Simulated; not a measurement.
## NbAgO3, mode at q = (0, -0.5, -0.5) of 162.3i cm⁻¹, pattern of space group no. 127: energy from the parent against largest atomic shift, fitted and tested on a withheld row

System: NbAgO3, mode at q = (0, -0.5, -0.5) of 162.3i cm⁻¹, pattern of space group no. 127, 2 Nb, 2 Ag and 6 O in the cell. Cell as run: a = 3.950, b = 5.587, c = 5.587 Å, angles 90.0, 90.0, 90.0°, 10 atoms. From the study “NbAgO3 (Pm-3m): a soft mode frozen in”.

Method: DFT PBEsol, scalar-relativistic, plane waves, PAW; PAW set soft_1. Settings shared by all rows: cutoff 420 eV. Each path keeps the symmetry of its pattern, so a lower phase may lie along a pattern not tried.

Results; the value marked ? is withheld:

```
largest atomic shift (Å)  energy from the parent (meV/atom)
                       0                               0.00
                    0.04                              -0.49
                    0.08                              -1.93
                    0.14                              -5.60
                    0.22                             -12.21
                    0.32                             -19.84
                    0.45                             -19.72
                     0.6                                  ?
```

Q: What energy from the parent should the row at largest atomic shift = 0.6 Å hold? Fit a suitable law to the other rows.

**Law.** Measured from the parent, where it is zero, the energy is expanded in even powers of the amplitude, as for a mode whose two signs are alike. In symbols, E = c2 u² + c4 u⁴ + c6 u⁶, with energy from the parent in meV/atom.

**Fit.** Least squares on 6 rows gives c2 = -308.828, c4 = 1205.46 and c6 = -796.506.

```
largest atomic shift (Å)  computed      fit  computed − fit
                    0.04     -0.49   -0.491           0.001
                    0.08     -1.93   -1.927          -0.003
                    0.14     -5.60   -5.596          -0.004
                    0.22    -12.21  -12.214           0.004
                    0.32    -19.84  -19.839          -0.001
                    0.45    -19.72  -19.720           0.000
```

The quadratic term is negative, so the parent is unstable along this mode; the fit's minimum lies at u = 0.388 Å, 21.9 meV/atom down.

**Prediction.** At largest atomic shift = 0.6 Å the law predicts 7.888 meV/atom. The computed value is 12.27 meV/atom, 4.382 above the prediction (55.6 % of it). The row lies beyond the fitted rows, so this is an extrapolation. The miss is 1700 times the rms residual of the fit, 0.003.

So the prediction fails: the law follows the fitted rows but not this one.

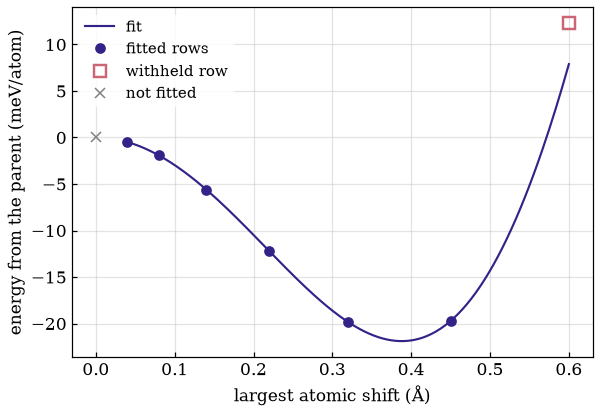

The rows, the fitted law and the withheld row.

Measured cost of this study's runs, whether or not they are used above (PBEsol, NbAgO3, cutoff 420 eV), all on 4 threads of Arm Neoverse V2, shared host:

| run | atoms | k-mesh | q-mesh | runs | wall time |
| --- | --- | --- | --- | --- | --- |
| SCF | 5 | 4×4×4 | – | 1 | 0.52 s |
| cell relaxation | 5 | 6×6×6 | – | 1 | 2.7 s |
| cell relaxation | 5 | 8×8×8 | – | 7 | 2.3 to 70 s each |
| DFPT phonons and Raman tensors | 5 | 8×8×8 | – | 3 | 2.9 to 9.9 min each |
| DFPT phonons | 5 | 8×8×8 | 4×4×4 | 3 | 12 to 13 min each |
| SCF | 5 | 8×8×8 | – | 16 | 0.95 to 5.1 s each |
| cell relaxation | 5 | 9×9×9 | – | 1 | 9.9 s |
| DFPT phonons and Raman tensors | 5 | 9×9×9 | – | 1 | 9.7 min |
| SCF | 10 | 8×6×6 | – | 8 | 5.3 to 7.5 s each |

[Logs are printed without paths, hosts, clocks, repeated set-up lines and the standing remarks that a program may print on its own settings, such as how far it seeks lower states.]

[Hosts, paths, dates, database ids (printed as entryN), source tags and the programs' standing remarks are cut or masked in the printed files.]
